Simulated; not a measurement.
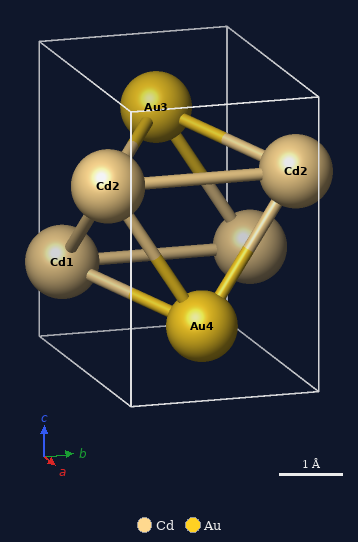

**Figure 1.** The structure as given in the input (ball-and-stick view of the cell of the calculation, seen slightly off an axis; atoms are numbered from 1 in the order of the input). An atom can appear more than once, as a periodic image.

## Single-point calculation of CdAu

- system: CdAu (Pmma, 4 atoms in the cell)
- method: DFT r2SCAN, scalar-relativistic, plane waves, PAW, no spin polarisation

The structure derives from an entry of the Crystallography Open Database. Figures and captions count atoms from 1; the log counts them from 0 in places.

### The program's output
```
Engine: dft, aarch64-unknown-linux-gnu
Pseudopotentials: kind: paw
Pseudopotential: Cd, paw, valence charge 20, recommended cutoff 500 eV (meta_gga), Cd.paw
Pseudopotential: Au, paw, valence charge 19, recommended cutoff 500 eV (meta_gga), Au.paw
Functional definition: r2SCAN
  parameter k0 = 0.174
  parameter k1 = 0.065
  parameter a1 = 4.9479
  exchange = r2scan_x(k0 = k0, k1 = k1, a1 = a1)
  correlation = r2scan_c
Crystal: 4 atoms, lattice volume = 73.098 Å³
Basis set: ecut = 500 eV, 1883 PW (Γ), exchange–correlation on 144×96×144 points (64 copies of the dense FFT grid, shifted against one another)
Bands: 47, of which v1, the nominal top of the filled ones, is band 39 counted from 1 (38 counted from 0)
Symmetry: 8 space group operations
Space group: Pmma (ITA 51), of the structure as read, at distance tolerance 4.2e-5 Å
k-points: 36 of 96
Non-local potential: Cd, projectors of the file, l = 0: 3, l = 1: 2, l = 2: 2, l = 3: 1
Non-local potential: Au, projectors of the file, l = 0: 3, l = 1: 2, l = 2: 2, l = 3: 1
PAW form: soft (Blöchl's): semilocal exchange-correlation on the pseudo side does not see the compensation charge
PAW frozen core: Cd, regenerated for the run's functional (the file was generated under x = pbe(κ = 0.804, μ = 0.2195149727645171), c = pbe(β = 0.06672455060314922))
PAW frozen core: Au, regenerated for the run's functional (the file was generated under x = pbe(κ = 0.804, μ = 0.2195149727645171), c = pbe(β = 0.06672455060314922))
PAW one-centre angular grid: Cd, 590 points (default); XC on 160 Gauss nodes
PAW one-centre angular grid: Au, 590 points (default); XC on 160 Gauss nodes
Initial density: superposition of atomic densities (neutral atoms: chi_scale 0, normalization atom), corrected by the library's trained network
Initial wavefunctions: pseudopotential atomic-orbital guess
Functional: x = r2scan, c = r2scan; τ floored in thin density (d = 2e-4 eV/Å³)
SCF iter   1: F=—  HF=-42864.160552 eV  |F-HF|=—  |Δ(HF+E_count)|=         —  Δρ=1.16e-2  dr2=1.13e-1  dr2_τ=3.28e-2  ethr=1.77e-3  ⟨swp⟩=6.2  Hψ=5749  notcnv=0  defer=30
preconditioner: auto → Resta (q_TF=auto, 2.758 Å⁻¹)  ε∞=6.1  [insulator: Δε(μ)=0.143 eV  Ē_g=13.042 eV  σ=0.100 eV  W_gap=0.69  n_scr=30 (ndim 8)  ℏωp=29.5 eV  f_vac=0.000  D(μ)=1.18/eV (n_scr^D=4)  ε∞_Penn≈6.1]
SCF iter   2: F=—  HF=-42864.150799 eV  |F-HF|=—  |Δ(HF+E_count)|=   9.75e-3  Δρ=4.53e-3  dr2=1.23e-2  dr2_τ=3.43e-3  ethr=1.45e-4  ⟨swp⟩=2.0  Hψ=2530  notcnv=0  defer=72
SCF iter   3: F=—  HF=-42864.152477 eV  |F-HF|=—  |Δ(HF+E_count)|=   1.68e-3  Δρ=1.91e-3  dr2=1.80e-3  dr2_τ=1.48e-4  ethr=1.57e-5  ⟨swp⟩=2.2  Hψ=2085  notcnv=0  defer=37
automatic band count: iteration 3 solves 46 bands in place of 47: the levels show a gap, and the empty bands left out lie too high to hold charge; the band table lists the bands solved (type scf.n_extra_bands for more)
SCF iter   4: F=—  HF=-42864.153105 eV  |F-HF|=—  |Δ(HF+E_count)|=   6.29e-4  Δρ=3.86e-4  dr2=7.27e-5  dr2_τ=8.68e-6  ethr=2.31e-6  ⟨swp⟩=2.0  Hψ=3007  notcnv=0  defer=37
SCF iter   5: F=—  HF=-42864.153177 eV  |F-HF|=—  |Δ(HF+E_count)|=   7.12e-5  Δρ=1.32e-4  dr2=1.12e-5  dr2_τ=5.57e-7  ethr=9.32e-8  ⟨swp⟩=2.0  Hψ=2428  notcnv=0  defer=37
SCF iter   6: F=—  HF=-42864.153192 eV  |F-HF|=—  |Δ(HF+E_count)|=   1.52e-5  Δρ=4.13e-5  dr2=9.68e-7  dr2_τ=6.21e-8  ethr=1.44e-8  ⟨swp⟩=2.0  Hψ=2437  notcnv=0  defer=37
SCF iter   7: F=-42864.153192 eV  HF=-42864.153192 eV  |F-HF|=1.39e-8  |Δ(HF+E_count)|=   4.42e-7  Δρ=9.66e-6  dr2=8.36e-8  dr2_τ=5.13e-9  ethr=1.28e-10  ⟨swp⟩=9.1  Hψ=7411  notcnv=0
SCF 1 converged in 7 iterations: F = -42864.153192 eV  dr2 = 8.36e-8
  greatest PAW one-centre occupation: 1.003 electrons in one spin orbital (limit 2), on the Au atom at site 3 (counted from 0), in its partial waves of l = 0
```

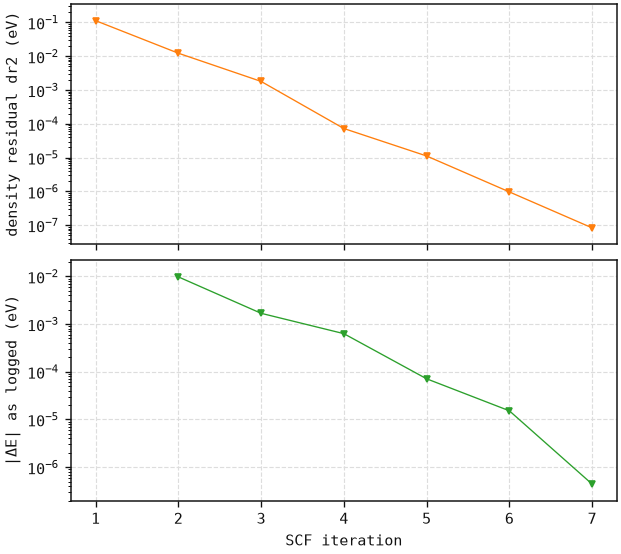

**Figure 2.** Convergence of the self-consistent field: density residual dr2 and size of the energy change against the SCF iteration. The residual falls at every step.

```
SCF converged after 7 iterations
Free energy (F): -42864.153192 eV
Harris-Foulkes:  -42864.153192 eV  (|F-HF|=1.39e-8)
Internal energy: -42864.147518 eV  (E = F + TS)
E sigma→0 (E₀):  -42864.150355 eV
Entropy (-TS):   -0.005674 eV (-1.418 meV/atom)
Fermi energy:    18.637891 eV
--- Per-component energies (eV) ---
  E_band       = -1228.806834
  E_kinetic    = 2223.773118
  E_local      = -8926.316909  (includes V_loc(G=0)·N_el)
  E_nonlocal   = 216.381375
  E_hartree    = 4079.406949
  E_xc         = -775.885598
  E_vxc        = -1110.264681  (∫ρ·V_xc dr)
  E_paw        = -27671.462686  (= ΣΔE_a)
  E_vpaw       = -1868.365172  (= ΣTr[D̂ρ^β])
  E_aug_tail   = 0.001512  (compensation charges beyond the density's cutoff)
  E_vtau       = 77.146793  (kinetic-family band-sum trace: ∫τ·v_τ [+ j·A + Jᵃ·Aᵃ] dr)
  E_ewald      = -12008.563089
  E_core_change = -1.482189  (= ΣΔE_core)
  E_smearing   = -0.005674  (= −TS)
  E_closure    = 0.000000  (closes the sum)
  Σ components = -42864.153192   (vs F -42864.153192, Δ=0.00e0)
--- Forces (eV/Å), atoms counted from 1 ---
  atom   1  Cd     0.00000000     0.00000000    -0.23921156
  atom   2  Cd     0.00000000     0.00000000     0.23921156
  atom   3  Au     0.00000000     0.00000000     0.11521745
  atom   4  Au     0.00000000     0.00000000    -0.11521745
  max |Σ_I F_I| component: 0.00e0 eV/Å
--- Stress (GPa, compression-positive) ---
        2.967793       0.000000       0.000000
        0.000000      -0.167650       0.000000
        0.000000       0.000000       6.055715
  P = ⅓ Tr σ = 2.9520 GPa (29.520 kbar)
--- Band table (eV; the first three rows and the last of 36) ---
  k-point 0: bands = ["-89.6655", "-89.6631", "-87.4943", "-87.4924", "-47.6536", "-47.6382", "-47.6363", "-47.6355", "-47.6329", "-47.6249", "-40.5471", "-40.5406", "-40.5144", "-40.4999", "-40.4900", "-40.4839", "8.2692", "8.3213", "8.3784", "8.4422", "8.6280", "8.9628", "9.0009", "9.1797", "9.2163", "9.3271", "9.4987", "11.9633", "12.8383", "12.9594", "13.1312", "14.0122", "14.2205", "14.3407", "14.5970", "14.6268", "14.6780", "16.6343", "17.0444", "18.1251", "20.4355", "23.5257", "24.0102", "25.0813", "26.1507", "29.1640"]
  k-point 1: bands = ["-89.6654", "-89.6631", "-87.4943", "-87.4924", "-47.6534", "-47.6382", "-47.6359", "-47.6356", "-47.6331", "-47.6250", "-40.5467", "-40.5402", "-40.5155", "-40.5003", "-40.4901", "-40.4840", "8.3713", "8.4212", "8.5490", "8.6388", "8.8252", "8.9956", "9.0924", "9.2318", "9.2614", "9.2965", "9.3914", "11.8883", "12.7613", "12.9176", "12.9901", "13.5267", "14.0233", "14.1818", "14.1969", "14.3738", "14.6918", "14.7707", "17.8459", "19.7316", "21.6642", "22.5825", "22.6030", "25.9648", "29.3071", "30.7267"]
  k-point 2: bands = ["-89.6654", "-89.6631", "-87.4943", "-87.4924", "-47.6532", "-47.6381", "-47.6356", "-47.6355", "-47.6333", "-47.6252", "-40.5463", "-40.5397", "-40.5166", "-40.5007", "-40.4901", "-40.4841", "8.4546", "8.5742", "8.6637", "8.6992", "8.9641", "9.0373", "9.2035", "9.2394", "9.2570", "9.2941", "10.3947", "10.6166", "12.6394", "12.7505", "13.0568", "13.1495", "13.5964", "14.0193", "14.0420", "14.1589", "14.1747", "14.7043", "19.7683", "20.0610", "20.4664", "20.6280", "26.9339", "27.7052", "28.1583", "28.1610"]
  k-point 35: bands = ["-89.6632", "-89.6632", "-87.4925", "-87.4925", "-47.6545", "-47.6545", "-47.6466", "-47.6466", "-47.6243", "-47.6243", "-40.5431", "-40.5431", "-40.5289", "-40.5289", "-40.5015", "-40.5015", "8.2168", "8.2168", "8.6416", "8.6416", "8.8181", "8.8181", "8.8898", "8.8898", "9.6377", "9.6377", "12.1480", "12.1480", "13.3181", "13.3181", "14.0387", "14.0387", "14.2658", "14.2658", "15.0094", "15.0094", "17.0487", "17.0487", "17.2555", "17.2555", "19.2198", "19.2198", "21.1016", "21.1016", "30.1308", "30.1308"]
```

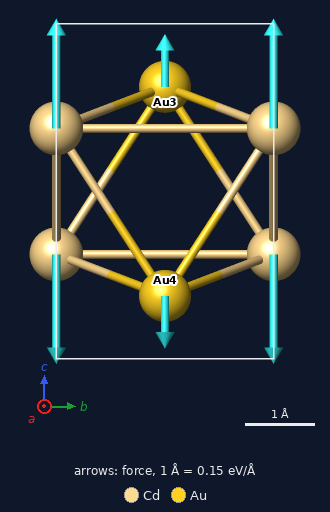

**Figure 3.** Forces on the atoms as teal arrows (ball-and-stick view of the cell of the calculation, along the a axis; atoms are numbered from 1 in the order of the input). The largest act on Cd1, Cd2 (0.24 eV/Å); Au3, Au4 (0.12 eV/Å). The geometry is not a stationary point of this energy.

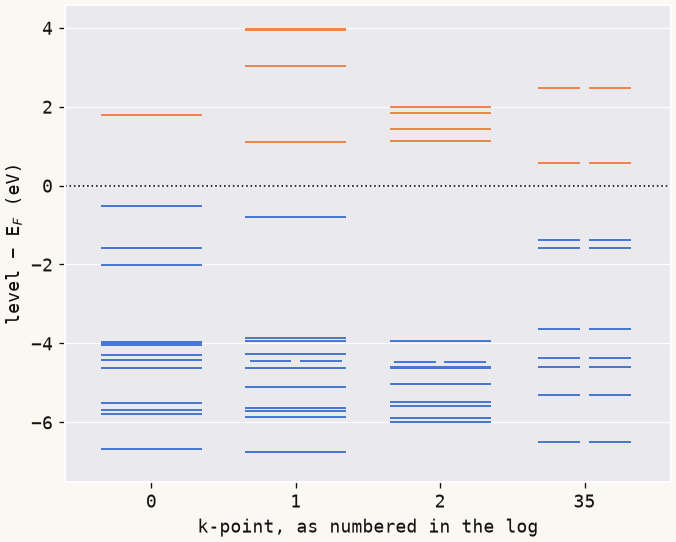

**Figure 4.** Kohn–Sham levels near the Fermi level (dotted) at the few k-points that the log prints; levels within 0.02 eV of each other stand side by side. The system is metallic on the full mesh.

The run was set up as follows.

### The input
```yaml
crystal:
  lattice:
    - [4.7645, 0.0, 0.0]
    - [0.0, 3.154, 0.0]
    - [0.0, 0.0, 4.8644]
  atoms:
    - { symbol: Cd, position: [0.25, 0.0, 0.312] }
    - { symbol: Cd, position: [0.75, 0.0, 0.688] }
    - { symbol: Au, position: [0.25, 0.5, 0.812] }
    - { symbol: Au, position: [0.75, 0.5, 0.188] }
basis:
  ecutwfc: 500
kpoints:
  mp_grid: { grid: [4, 6, 4] }
hamiltonian:
  xc: r2scan
scf:
  occupations: { method: gaussian, width: 0.1 }
output:
  forces: true
  stress: true
  eigenvalues: true
```

Command:
```bash
dft run input.yaml --threads 1 --pin off --max-ram 2560MiB --backend cpu --events-out ev --progress --plain --runs-dir out
```

### Key numbers

| quantity | value |
| --- | --- |
| outcome | converged |
| space group (tolerance 0.01 Å) | Pmma (51) |
| electrons treated | 78 |
| free energy | −42864.1532 eV |
| Fermi energy | 18.638 eV |
| gap on the k-point mesh | none (metallic) |
| pressure | 2.95 GPa |
| largest force (length of the vector) | 0.239 eV/Å |
| hardware | 1 thread of Arm Neoverse V1, 24 GiB of memory available, shared host |
| wall time | 17 s |
| peak memory | 0.52 GiB |

Spin–orbit coupling is left out, which matters for Au.
